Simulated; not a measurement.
# Geometry relaxation of Sn3Sb3Si8C8 (part 1 of 3)

Sn3Sb3Si8C8 (interface cell, 22 atoms in the cell), computed with DFT PBE, scalar-relativistic, plane waves, PAW, no spin polarisation.

The structure derives from an entry of the Crystallography Open Database. It belongs to a series of runs on one base structure; here: film shifted by (0.5, 0.5) in the plane. Figures and captions count atoms from 1; the log counts them from 0 in places.

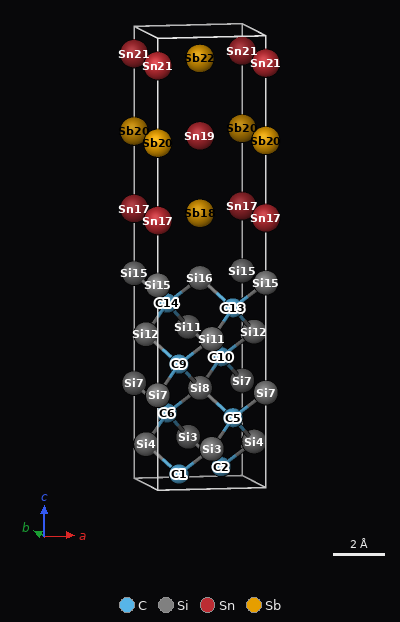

The starting structure (ball-and-stick view of the cell of the calculation, seen slightly off an axis; atoms are numbered from 1 in the order of the input). An atom can appear more than once, as a periodic image.

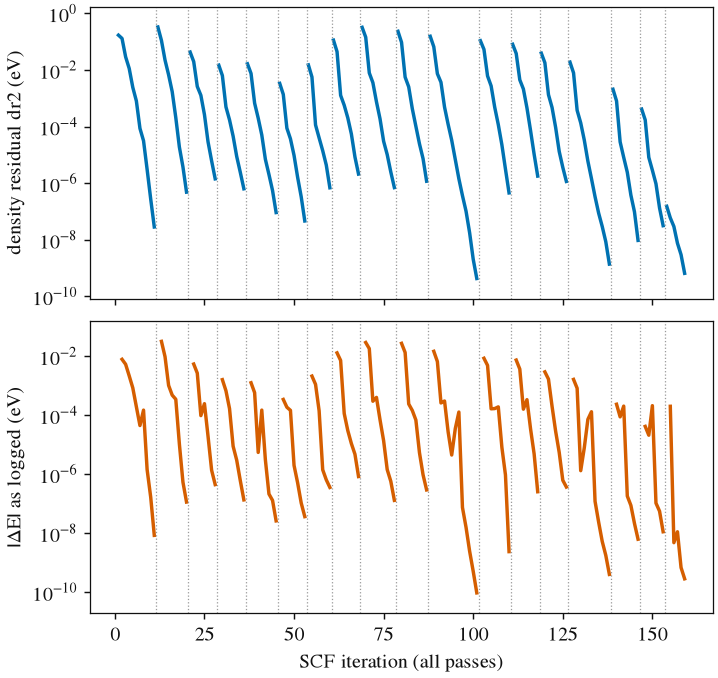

Convergence of the self-consistent field: density residual dr2 and size of the energy change against the SCF iteration. The dotted lines part the SCF passes of the relaxation: geometry steps, rejected trials and re-solves on a re-selected basis. The 18 passes take 6 to 14 iterations each, 159 in all.

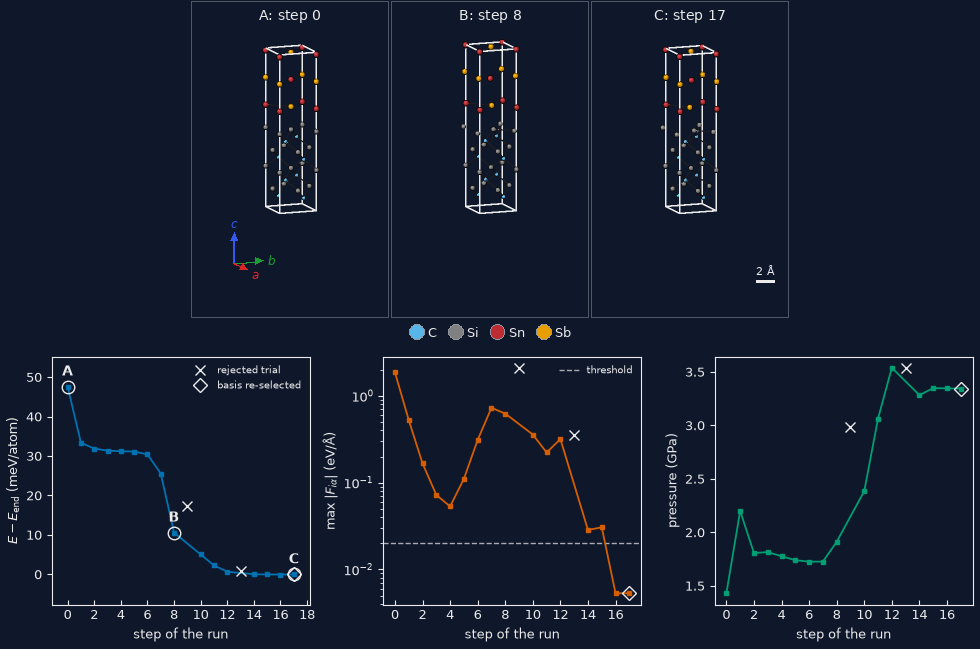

Frames of the relaxation (ball-and-stick view of the cell of the calculation (origin shifted), seen slightly off an axis) above the curves, on which the letters mark them (the first geometry is step 0 here and step 1 in the log).

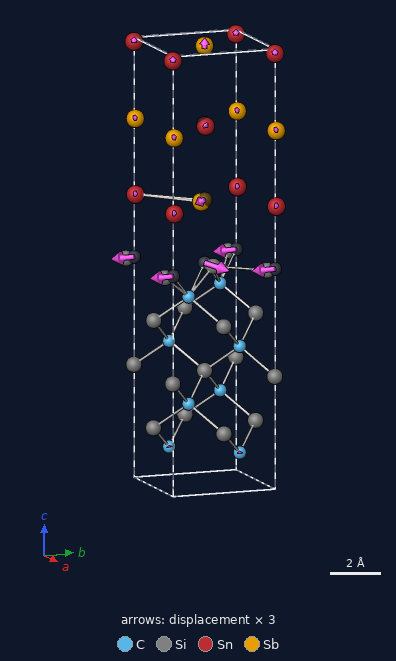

Start (faint) and end (solid) with the displacements (without the part carried along by the change of the cell) as pink arrows, magnified 3 times (ball-and-stick view of the cell of the calculation (origin shifted), seen slightly off an axis). After 16 geometry steps the energy has fallen by 47.6 meV per atom. Largest force component: 1.9 eV/Å at the start, 0.0053 eV/Å at the end. Pressure: 1.43 GPa at the start and 3.34 GPa at the end. The line search rejected the trial steps at points 9, 13 (counted from 0) and went back. The atom that moves furthest relative to the cell is Si16 (0.39 Å). By element the largest moves are Si 0.39 Å, Sb 0.16 Å, Sn 0.09 Å, C 0.04 Å. Cell: a = b stay at 4.380 Å, c 18.007 → 17.966 Å (−0.2 %). Volume −0.2 %. Among the contacts that change: Si15–Si16 3.097 → 2.367 Å, Sn17–Sb18 3.097 → 2.892 Å, C2–Sb22 2.226 → 2.134 Å, C1–Sb22 2.213 → 2.135 Å. New bonds form: Si15–Si16 (3.10 → 2.37 Å). Among the angles that change: Si11–C14–Si16 109.5° → 98.7°, Si12–C14–Si15 109.5° → 100.1°, Si12–C14–Si16 109.5° → 117.6°. A last SCF at the same geometry on a re-selected plane-wave basis shifts the energy by +0.0 meV per atom. (Atoms are counted from 1 in the order of the input.)

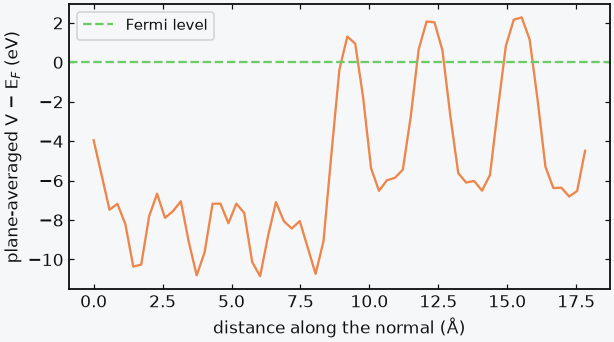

Plane average of the electrostatic potential energy of an electron across the cell, from the Fermi level.

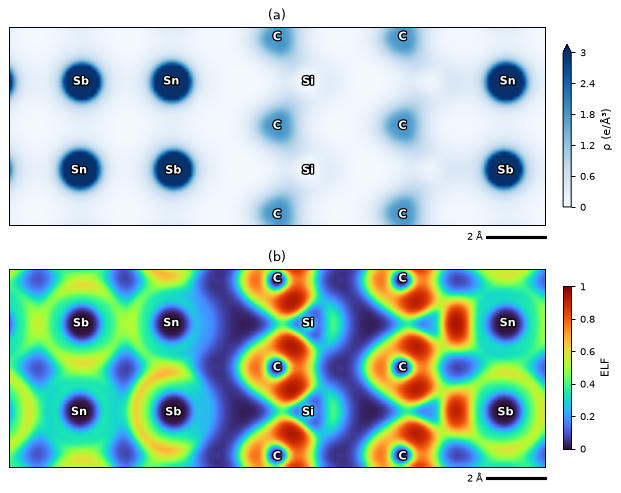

(a) valence charge density (pseudo); (b) electron localisation function on the (110) plane of the calculation cell. Away from the nuclei the density in this plane falls to 0.05 e/Å³ at its lowest. The fields are those of the smooth PAW valence density.

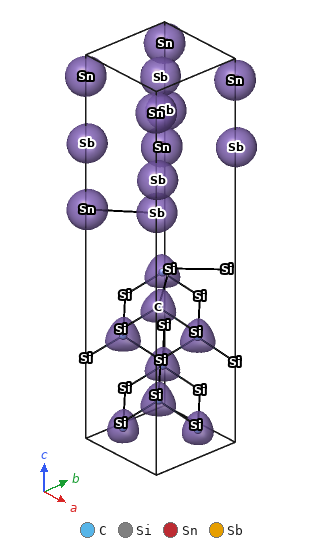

Isosurface of the valence electron density at 1 e/Å³ (purple), seen at an oblique angle. Sticks mark near contacts. The outline is the calculation cell. At this value the density breaks into separate islands; it holds about 45 % of the electrons treated as valence (semicore included). It is pinched off along the Si–C (1.87 Å), Sb–C (2.13 Å), Sn–C (2.18 Å) and Si–Si (2.37 Å) contacts. On the grid the lowest density along these lines, outside the cores, is 0.72 e/Å³ (Si–C, 1.87 Å), 0.73 e/Å³ (Sb–C, 2.13 Å), 0.64 e/Å³ (Sn–C, 2.18 Å) and 0.57 e/Å³ (Si–Si, 2.37 Å).

The input and output of the run follow.

### Input
```yaml
crystal:
  lattice:
    - [4.3797281959, 0.0, 0.0]
    - [0.0, 4.3797281959, 0.0]
    - [0.0, 0.0, 18.0066197077]
  atoms:
    - { symbol: C, position: [0.25, 0.25, 0.0277675659] }
    - { symbol: C, position: [-0.25, 0.75, 0.0277675659] }
    - { symbol: Si, position: [-0.5, 0.0, 0.0885747617] }
    - { symbol: Si, position: [0.0, 0.5, 0.0885747617] }
    - { symbol: C, position: [-0.25, 0.25, 0.1493819574] }
    - { symbol: C, position: [-0.75, 0.75, 0.1493819574] }
    - { symbol: Si, position: [-1.0, 0.0, 0.2101891531] }
    - { symbol: Si, position: [-0.5, 0.5, 0.2101891531] }
    - { symbol: C, position: [-0.75, 0.25, 0.2709963488] }
    - { symbol: C, position: [-1.25, 0.75, 0.2709963488] }
    - { symbol: Si, position: [-1.5, 0.0, 0.3318035446] }
    - { symbol: Si, position: [-1.0, 0.5, 0.3318035446] }
    - { symbol: C, position: [-1.25, 0.25, 0.3926107403] }
    - { symbol: C, position: [-1.75, 0.75, 0.3926107403] }
    - { symbol: Si, position: [-2.0, 0.0, 0.453417936] }
    - { symbol: Si, position: [-1.5, 0.5, 0.453417936] }
    - { symbol: Sn, position: [-1.0, 1.0, 0.5966985763] }
    - { symbol: Sb, position: [-0.5, 1.5, 0.5966985763] }
    - { symbol: Sn, position: [-1.5007461431, 0.4992538569, 0.7680826413] }
    - { symbol: Sb, position: [-1.0007461431, 0.9992538569, 0.7680826413] }
    - { symbol: Sn, position: [-2.0014922862, -0.0014922862, 0.9394667063] }
    - { symbol: Sb, position: [-1.5014922862, 0.4985077138, 0.9394667063] }
basis:
  ecutwfc: 420
kpoints:
  mp_grid: { grid: [8, 8, 2] }
hamiltonian:
  xc: pbe
scf:
  occupations: { method: gaussian, width: 0.1 }
output:
  forces: true
  stress: true
  eigenvalues: true
  populations: true
  write_density: true
  write_potential: true
  elf: true
  volumetric_format: npy
relax:
  adjacent_minimum: "off"
  f_tol: 0.02
  max_steps: 70
  cell: { fix: [a, b, gamma, alpha, beta], stress_tol: 0.15 }
```

Command:
```bash
dft run input.yaml --threads 4 --pin off --max-ram 10240MiB --backend cpu --events-out ev --progress --plain --runs-dir out
```

### The program's output
```
Engine: dft, x86_64-unknown-linux-gnu
Pseudopotentials: kind: paw
Pseudopotential: C, paw, valence charge 4, recommended cutoff 420 eV (normal), C.paw
Pseudopotential: Si, paw, valence charge 4, recommended cutoff 420 eV (normal), Si.paw
Pseudopotential: Sn, paw, valence charge 14, recommended cutoff 420 eV (normal), Sn.paw
Pseudopotential: Sb, paw, valence charge 15, recommended cutoff 420 eV (normal), Sb.paw
Functional definition: PBE
  parameter kappa = 0.804
  parameter beta = 0.06672455060314922
  exchange = pbe_x(kappa = kappa, mu = beta*pi^2/3)
  correlation = pbe_c(beta = beta)
Crystal: 22 atoms, lattice volume = 345.403 Å³
Basis set: ecut = 420 eV, 6805 PW (Γ), exchange–correlation on 60×60×250 points (8 copies of the dense FFT grid, shifted against one another)
Bands: 98, of which v1, the nominal top of the filled ones, is band 76 counted from 1 (75 counted from 0)
Symmetry: 2 space group operations
Space group: Cm (ITA 8), of the structure as read, at distance tolerance 7.0e-5 Å
k-points: 42 of 128 (time reversal used)
Non-local potential: C, projectors of the file, l = 0: 2, l = 1: 2, l = 2: 1
Non-local potential: Si, projectors of the file, l = 0: 2, l = 1: 2, l = 2: 2
Non-local potential: Sn, projectors of the file, l = 0: 2, l = 1: 2, l = 2: 2, l = 3: 2
Non-local potential: Sb, projectors of the file, l = 0: 2, l = 1: 2, l = 2: 2, l = 3: 2
PAW form: soft (Blöchl's): semilocal exchange-correlation on the pseudo side does not see the compensation charge
PAW one-centre angular grid: C, 110 points (default); XC on 64 Gauss nodes
PAW one-centre angular grid: Si, 110 points (default); XC on 64 Gauss nodes
PAW one-centre angular grid: Sn, 590 points (default); XC on 64 Gauss nodes
PAW one-centre angular grid: Sb, 590 points (default); XC on 64 Gauss nodes
Initial density: superposition of atomic densities (neutral atoms: chi_scale 0, normalization atom), corrected by the library's trained network
Initial wavefunctions: pseudopotential atomic-orbital guess
Functional: x = pbe(κ = 0.804, μ = 0.2195149727645171), c = pbe(β = 0.06672455060314922)
SCF iter   1: F=—  HF=-44617.650767 eV  |F-HF|=—  |Δ(HF+E_count)|=         —  Δρ=2.84e-3  dr2=1.71e-1  ethr=1.77e-3  ⟨swp⟩=8.9  Hψ=19845  notcnv=0  defer=135
preconditioner: auto → Kerker (q_TF=auto, 2.377 Å⁻¹)  [metal: Δε(μ)=0.020 eV  Ē_g=13.590 eV  σ=0.100 eV  W_gap=0.11  n_scr=84 (ndim 8)  ℏωp=22.0 eV  f_vac=0.000  D(μ)=6.39/eV (n_scr^D=38)]
SCF iter   2: F=—  HF=-44617.642851 eV  |F-HF|=—  |Δ(HF+E_count)|=   7.92e-3  Δρ=1.63e-3  dr2=1.31e-1  ethr=1.13e-4  ⟨swp⟩=1.0  Hψ=4746  notcnv=0  defer=162
SCF iter   3: F=—  HF=-44617.637458 eV  |F-HF|=—  |Δ(HF+E_count)|=   5.39e-3  Δρ=7.03e-4  dr2=2.93e-2  ethr=8.66e-5  ⟨swp⟩=1.0  Hψ=3434  notcnv=0  defer=162
SCF iter   4: F=—  HF=-44617.635281 eV  |F-HF|=—  |Δ(HF+E_count)|=   2.18e-3  Δρ=3.79e-4  dr2=1.14e-2  ethr=1.94e-5  ⟨swp⟩=1.0  Hψ=3432  notcnv=0  defer=162
SCF iter   5: F=—  HF=-44617.634427 eV  |F-HF|=—  |Δ(HF+E_count)|=   8.54e-4  Δρ=2.39e-4  dr2=2.45e-3  ethr=7.55e-6  ⟨swp⟩=1.8  Hψ=3543  notcnv=0  defer=162
SCF iter   6: F=—  HF=-44617.634232 eV  |F-HF|=—  |Δ(HF+E_count)|=   1.95e-4  Δρ=1.83e-4  dr2=8.09e-4  ethr=1.62e-6  ⟨swp⟩=2.0  Hψ=4229  notcnv=0  defer=162
SCF iter   7: F=—  HF=-44617.634187 eV  |F-HF|=—  |Δ(HF+E_count)|=   4.49e-5  Δρ=5.87e-5  dr2=8.69e-5  ethr=5.36e-7  ⟨swp⟩=2.0  Hψ=3926  notcnv=0  defer=162
SCF iter   8: F=—  HF=-44617.634036 eV  |F-HF|=—  |Δ(HF+E_count)|=   1.50e-4  Δρ=2.94e-5  dr2=3.17e-5  ethr=5.75e-8  ⟨swp⟩=2.0  Hψ=5298  notcnv=0  defer=181
SCF iter   9: F=—  HF=-44617.634035 eV  |F-HF|=—  |Δ(HF+E_count)|=   1.44e-6  Δρ=9.69e-6  dr2=3.08e-6  ethr=2.10e-8  ⟨swp⟩=1.2  Hψ=3441  notcnv=0  defer=181
SCF iter  10: F=—  HF=-44617.634035 eV  |F-HF|=—  |Δ(HF+E_count)|=   1.67e-7  Δρ=3.51e-6  dr2=2.78e-7  ethr=2.04e-9  ⟨swp⟩=2.2  Hψ=4745  notcnv=0  defer=181
SCF iter  11: F=-44617.634035 eV  HF=-44617.634035 eV  |F-HF|=2.31e-8  |Δ(HF+E_count)|=   8.45e-9  Δρ=1.26e-6  dr2=2.85e-8  ethr=6.62e-11  ⟨swp⟩=17.4  Hψ=31740  notcnv=0
SCF 1 converged in 11 iterations: F = -44617.634035 eV  dr2 = 2.85e-8
  greatest PAW one-centre occupation: 0.996 electrons in one spin orbital (limit 2), on the Sb atom at site 21 (counted from 0), in its partial waves of l = 2
relax step   1: F+E_penalty+E_count = -44617.63403482 eV  Δ(F+E_penalty+E_count) = +0.000e0 eV  max|allowed force component| = 1.870e0 eV/Å  Δτ_max = 0.0000 Å  P = +1.431 GPa  Ω = 345.403 Å³  fix = [a, b, alpha, beta, gamma]  reactions: a +2.445, b +2.445 GPa; alpha +0.067, beta +0.067, gamma -1.673 GPa/rad  (11 SCF iters, dr2 threshold 1.00e-7 eV, accepted)
Crystal: 22 atoms, lattice volume = 347.844 Å³
Basis set: ecut = 420 eV, 6861 PW (Γ), exchange–correlation on 60×60×250 points (8 copies of the dense FFT grid, shifted against one another)
Initial density: handed on by an earlier stage of this run
Initial wavefunctions: those handed on with the density
iter 1 solved again at ethr=2.07e-4 eV; its pass at ethr=3.10e-3 eV (dr2=3.12e-1 eV) is discarded
SCF iter   1: F=—  HF=-44617.991106 eV  |F-HF|=—  |Δ(HF+E_count)|=         —  Δρ=7.84e-3  dr2=3.32e-1  ethr=2.07e-4  ⟨swp⟩=4.0  Hψ=19276  notcnv=0  defer=5
preconditioner: auto → Kerker (q_TF=auto, 2.374 Å⁻¹)  [metal: Δε(μ)=0.002 eV  Ē_g=13.642 eV  σ=0.100 eV  W_gap=0.01  n_scr=84 (ndim 8)  ℏωp=21.9 eV  f_vac=0.000  D(μ)=4.05/eV (n_scr^D=12)]
SCF iter   2: F=—  HF=-44617.958953 eV  |F-HF|=—  |Δ(HF+E_count)|=   3.22e-2  Δρ=3.94e-3  dr2=1.11e-1  ethr=2.07e-4  ⟨swp⟩=1.7  Hψ=4271  notcnv=0  defer=2
SCF iter   3: F=—  HF=-44617.949234 eV  |F-HF|=—  |Δ(HF+E_count)|=   9.72e-3  Δρ=8.37e-4  dr2=2.24e-2  ethr=7.34e-5  ⟨swp⟩=1.0  Hψ=4066  notcnv=0  defer=2
SCF iter   4: F=—  HF=-44617.948199 eV  |F-HF|=—  |Δ(HF+E_count)|=   1.03e-3  Δρ=3.61e-4  dr2=6.76e-3  ethr=1.48e-5  ⟨swp⟩=1.0  Hψ=4066  notcnv=0  defer=3
SCF iter   5: F=—  HF=-44617.947716 eV  |F-HF|=—  |Δ(HF+E_count)|=   4.83e-4  Δρ=2.24e-4  dr2=1.72e-3  ethr=4.47e-6  ⟨swp⟩=1.6  Hψ=4125  notcnv=0  defer=3
SCF iter   6: F=—  HF=-44617.947366 eV  |F-HF|=—  |Δ(HF+E_count)|=   3.50e-4  Δρ=1.01e-4  dr2=2.09e-4  ethr=1.14e-6  ⟨swp⟩=1.9  Hψ=4292  notcnv=0  defer=3
SCF iter   7: F=—  HF=-44617.947355 eV  |F-HF|=—  |Δ(HF+E_count)|=   1.07e-5  Δρ=3.72e-5  dr2=1.91e-5  ethr=1.38e-7  ⟨swp⟩=2.0  Hψ=5216  notcnv=0  defer=3
SCF iter   8: F=—  HF=-44617.947355 eV  |F-HF|=—  |Δ(HF+E_count)|=   5.38e-7  Δρ=1.64e-5  dr2=3.76e-6  ethr=1.26e-8  ⟨swp⟩=2.0  Hψ=5591  notcnv=0  defer=3
SCF iter   9: F=-44617.947354 eV  HF=-44617.947355 eV  |F-HF|=2.59e-7  |Δ(HF+E_count)|=   1.14e-7  Δρ=6.45e-6  dr2=4.85e-7  ethr=1.46e-9  ⟨swp⟩=18.9  Hψ=37272  notcnv=0
SCF 2 converged in 9 iterations: F = -44617.947354 eV  dr2 = 4.85e-7
relax step   2: F+E_penalty+E_count = -44617.94735433 eV  Δ(F+E_penalty+E_count) = -3.133e-1 eV  max|allowed force component| = 5.271e-1 eV/Å  Δτ_max = 0.1993 Å  P = +2.200 GPa  Ω = 347.844 Å³  energy of the carried Pulay correction = -2.418e-3 eV  fix = [a, b, alpha, beta, gamma]  reactions: a +2.924, b +2.924 GPa; alpha +0.009, beta +0.009, gamma -2.076 GPa/rad  (9 SCF iters, dr2 threshold 2.20e-6 eV, accepted)
[... from here on the SCF iterations and repeated set-up lines of each step are left out, up to the last step ...]
SCF 3 converged in 8 iterations: F = -44617.979836 eV  dr2 = 1.43e-6
relax step   3: F+E_penalty+E_count = -44617.97983637 eV  Δ(F+E_penalty+E_count) = -3.248e-2 eV  max|allowed force component| = 1.672e-1 eV/Å  Δτ_max = 0.0628 Å  P = +1.807 GPa  Ω = 349.914 Å³  energy of the carried Pulay correction = -4.455e-3 eV  fix = [a, b, alpha, beta, gamma]  reactions: a +2.753, b +2.753 GPa; alpha +0.003, beta +0.003, gamma -1.875 GPa/rad  (8 SCF iters, dr2 threshold 2.20e-6 eV, accepted)
SCF 4 converged in 8 iterations: F = -44617.991303 eV  dr2 = 6.37e-7
relax step   4: F+E_penalty+E_count = -44617.99130302 eV  Δ(F+E_penalty+E_count) = -1.147e-2 eV  max|allowed force component| = 7.238e-2 eV/Å  Δτ_max = 0.0553 Å  P = +1.816 GPa  Ω = 350.576 Å³  energy of the carried Pulay correction = -5.104e-3 eV  fix = [a, b, alpha, beta, gamma]  reactions: a +2.730, b +2.730 GPa; alpha -0.002, beta -0.002, gamma -1.754 GPa/rad  (8 SCF iters, dr2 threshold 1.75e-6 eV, accepted)
SCF 5 converged in 9 iterations: F = -44617.994506 eV  dr2 = 9.22e-8
relax step   5: F+E_penalty+E_count = -44617.99450621 eV  Δ(F+E_penalty+E_count) = -3.203e-3 eV  max|allowed force component| = 5.320e-2 eV/Å  Δτ_max = 0.0587 Å  P = +1.777 GPa  Ω = 351.417 Å³  energy of the carried Pulay correction = -5.927e-3 eV  fix = [a, b, alpha, beta, gamma]  reactions: a +2.629, b +2.629 GPa; alpha -0.004, beta -0.004, gamma -1.696 GPa/rad  (9 SCF iters, dr2 threshold 3.27e-7 eV, accepted)
SCF 6 converged in 8 iterations: F = -44617.996559 eV  dr2 = 4.65e-8
relax step   6: F+E_penalty+E_count = -44617.99655855 eV  Δ(F+E_penalty+E_count) = -2.052e-3 eV  max|allowed force component| = 1.105e-1 eV/Å  Δτ_max = 0.0130 Å  P = +1.740 GPa  Ω = 351.798 Å³  energy of the carried Pulay correction = -6.298e-3 eV  fix = [a, b, alpha, beta, gamma]  reactions: a +2.599, b +2.599 GPa; alpha -0.006, beta -0.006, gamma -1.717 GPa/rad  (8 SCF iters, dr2 threshold 1.77e-7 eV, accepted)
SCF 7 converged in 7 iterations: F = -44618.012046 eV  dr2 = 6.92e-7
```

Timing: a run of the PBE cell relaxation behind this (22 atoms in its input) needed 19 min of wall time on 4 threads of Arm Neoverse V1, with a peak memory of 1.8 GiB. The host was shared with other jobs. The program was a development build.
